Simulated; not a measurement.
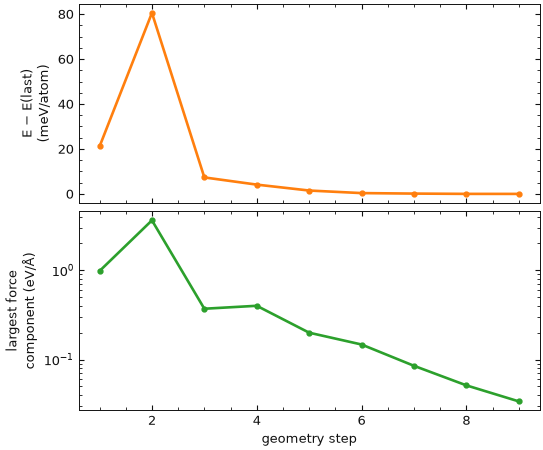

History of a geometry optimisation. Th₂HN₃ (P3m1, 6 atoms in the cell); the program, DFT PBE, scalar-relativistic, plane waves, PAW; cutoff 420 eV, 6×6×4 k-mesh, Gaussian smearing of 0.05 eV. The volume is held, while cell shape and atoms may move. A closing SCF on a freshly chosen basis isn't drawn.

The optimisation met its thresholds at geometry 9, counting the start as the first. The energy fell by about 21 meV/atom from the first step to the last. Step 2 went uphill and was rejected by the line search. The largest force component goes from about 0.98 eV/Å at the start to 0.034 eV/Å at the end, with a peak of 3.6 eV/Å at step 2. The cell changes shape at fixed volume (not drawn): a, b and c change by −2 %, −2 % and +4 %.

Timing: the PBE fixed-volume relaxation behind this (6 atoms in its input) needed 13 s on 4 threads of Intel Xeon 6975P-C (Granite Rapids). The host was shared, so the time is rough. The program was a development build.
